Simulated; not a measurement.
# Single-point calculation, with input and output: C₂H₆Cl₃NSn

C₂H₆Cl₃NSn, computed with RKS wB97M-V/def2-TZVPP.

The geometry comes from this level: PBE0-D4/def2-TZVP.

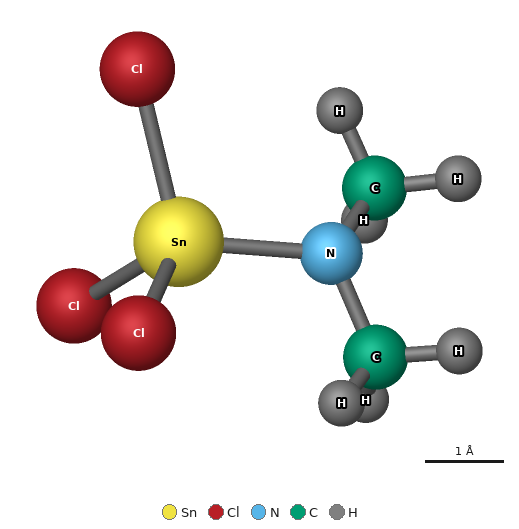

**Figure 1.** The input geometry (ball-and-stick view, seen at a tilt). Sticks mark near contacts.

The input:
```yaml
crystal:
  periodic: [false, false, false]
  atoms:
    - {symbol: Sn, position_ang: [-1.012992, -0.539451, 1.415797]}
    - {symbol: Cl, position_ang: [-1.202871, -2.829240, 1.337992]}
    - {symbol: Cl, position_ang: [0.057010, 0.099832, 3.347531]}
    - {symbol: Cl, position_ang: [-3.160862, 0.323705, 1.506701]}
    - {symbol: N, position_ang: [0.075758, 0.062440, -0.143098]}
    - {symbol: C, position_ang: [0.482799, 1.453601, -0.159811]}
    - {symbol: C, position_ang: [-0.313726, -0.435678, -1.447464]}
    - {symbol: H, position_ang: [-0.298507, 2.131839, -0.532242]}
    - {symbol: H, position_ang: [0.780268, 1.781199, 0.838733]}
    - {symbol: H, position_ang: [1.356204, 1.559626, -0.813568]}
    - {symbol: H, position_ang: [-0.599168, -1.488295, -1.389635]}
    - {symbol: H, position_ang: [-1.143162, 0.127442, -1.899216]}
    - {symbol: H, position_ang: [0.545281, -0.365372, -2.124702]}
basis:
  gaussian: {orbitals: def2-TZVPP}
hamiltonian: {xc: {name: wB97M-V}}
```

Machine: 4 CPU threads and a GPU, shared host.

Run as:
```bash
dft run in.yaml --threads 4 --pin off --events-out ev --progress --plain --max-ram 66560MiB --backend cuda --devices 0, --max-vram 37GiB
```

What the program printed:
```
Functional definition: wB97M-V
  name "wB97M-V"
  cite "Mardirossian & Head-Gordon, J. Chem. Phys. 144, 214110 (2016) doi:10.1063/1.4952647"
  cite "Becke, J. Chem. Phys. 107, 8554 (1997) doi:10.1063/1.475007"
  cite "Vydrov & Van Voorhis, J. Chem. Phys. 133, 244103 (2010) doi:10.1063/1.3521275"
  # Of w^i u^j: cxij and so on, Table III.
  parameter omega = 0.3/bohr
  parameter cx = 0.15
  parameter cx01 = 1.007
  parameter cx10 = 0.259
  parameter css00 = 0.443
  parameter css04 = -1.437
  parameter css10 = -4.535
  parameter css20 = -3.390
  parameter css43 = 4.278
  parameter cos00 = 1.000
  parameter cos10 = 1.358
  parameter cos20 = 2.924
  parameter cos21 = -8.812
  parameter cos60 = -1.390
  parameter cos61 = 9.142
  parameter b = 6.0
  parameter c = 0.01
  gx(w, u) = 1 - cx + cx01*u + cx10*w
  gss(w, u) = css00 + css04*u^4 + css10*w + css20*w^2 + css43*w^4*u^3
  gos(w, u) = cos00 + cos10*w + (cos20 + cos21*u)*w^2 + (cos60 + cos61*u)*w^6
  exchange = spin_sum(e_x_unif_sr(omega)*gx(b97_w, b97_u_x)) + cx*exact_x_sr(omega) + exact_x_lr(omega)
  correlation = spin_sum(e_c_pw_mod_same_spin*gss(b97_w, b97_u_same))
      + integral(e_c_pw_mod_opposite_spin*gos(b97_w_opposite, b97_u_opposite)) + vv10(b, c)
2231 factors; their error is unknown
437 factors; integrals over basis functions are off by at most 1.8e-5 eV
mean field evaluation 1: about -47056.7402 eV, gradient 5.2e1 eV
mean field evaluation 2: about -47056.3002 eV, gradient 5.7e1 eV
mean field evaluation 4: about -47062.8071 eV, gradient 2.7e0 eV
mean field evaluation 8: about -47062.8363 eV, gradient 5.4e-2 eV
mean field evaluation 16: about -47062.9091 eV, gradient 1.7e-4 eV
mean field -47062.90906462 eV, -1729.5300077392 hartree, gradient 4.1e-5 eV, S^2 0.000000; 0 other end points of the search recorded, 0 dependent functions left out
reference -47062.90912455 eV, -1729.5300099417 hartree; 49, 49 occupied and 304, 304 virtual orbitals, 2231 factors
Total energy: -47062.90912455 eV, -1729.5300099417 hartree
```

Summary:

- outcome: converged
- total energy: −47062.9091 eV
- SCF solution under orbital rotations: stable
- wall time: 5.5 s (CPU time 6.1 s)
- peak memory: 0.97 GiB

Hardware used: one NVIDIA H100 GPU, with 4 threads of AMD EPYC 7R13. The machine and GPU were shared, and the program was a development build.
